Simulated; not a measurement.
Cu3Sn

Input file:

```
crystal:
  lattice:
    - [5.3711566283, 0.0, 0.0]
    - [-2.6855783142, 4.6515580878, 0.0]
    - [0.0, 0.0, 4.6788145389]
  atoms:
    - { symbol: Cu, position: [0.1552867446, 0.8447132554, 0.75] }
    - { symbol: Cu, position: [0.3105734891, 0.1552867446, 0.25] }
    - { symbol: Cu, position: [0.8447132554, 0.6894265109, 0.25] }
    - { symbol: Cu, position: [0.1552867446, 0.3105734891, 0.75] }
    - { symbol: Cu, position: [0.6894265109, 0.8447132554, 0.75] }
    - { symbol: Cu, position: [0.8447132554, 0.1552867446, 0.25] }
    - { symbol: Sn, position: [0.3333333333, 0.6666666667, 0.25] }
    - { symbol: Sn, position: [0.6666666667, 0.3333333333, 0.75] }
basis:
  ecutwfc: 520.0
kpoints:
  mp_grid: { grid: [9, 9, 10] }
hamiltonian:
  xc: pbe
  pseudopotentials: { kind: paw, paw: { folder: soft_1 } }
scf:
  occupations: { method: gaussian, width: 0.15 }
output:
  forces: true
  stress: true
  eigenvalues: true
  write_density: true
  write_potential: true
  elf: true
  volumetric_format: npy
```

Launched as:

```sh
dft run input.yaml --threads 4 --pin off --max-ram 8192MiB --backend cpu --events-out ev --progress --plain --runs-dir out
```

Below, planes, directions and counts refer to the conventional cell (a = 5.37 Å, b = 5.37 Å, c = 4.68 Å, α = 90.00°, β = 90.00°, γ = 120.00°).

Space group P6₃/mmc; a point of a scan over the structure, not its minimum; a structure from a database of computed crystals, not necessarily the ambient phase; not relaxed (largest force 0.3 eV/Å); computed without spin polarisation; PAW files of the earlier set (soft_1).

Theory: DFT PBE, scalar-relativistic, plane waves, PAW.

Question: What will maps of the valence pseudo-density and electron localisation function show?

Answer: Cu–Sn (2.69 Å): the density is about 0.31 e/Å³ at the midpoint; the ELF is about 0.35 at the midpoint.

Question: Does the calculation give a band gap?

Answer: It is metallic or semimetallic at this level of theory: no gap opens.

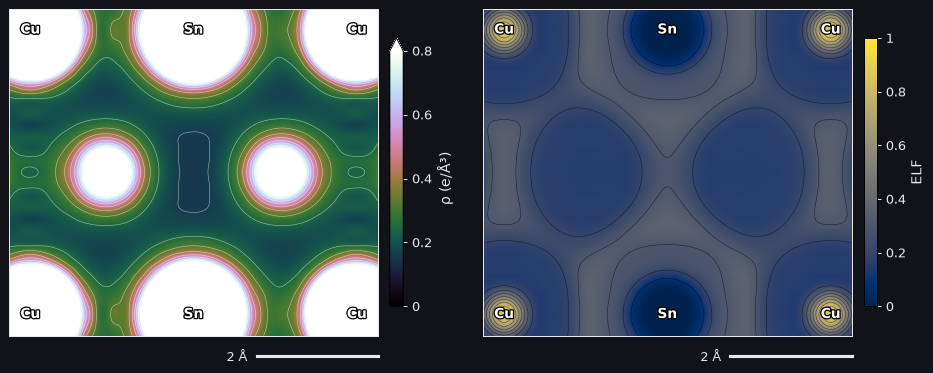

Computed valence pseudo-density and electron localisation function on the (100) plane of the conventional cell, in this order. Atoms just off the plane (Cu, 0.7 Å away) can leave unmarked features too.

Core electrons are frozen (PAW), and the valence fields are smoothed inside the atomic spheres.

Cost: the PBE single point behind this (8 atoms in its input) took 6.2 s on 4 threads of AMD EPYC 9R45 (Zen 5), with a peak memory of 1.1 GiB. The host was shared, and the program was a development build.
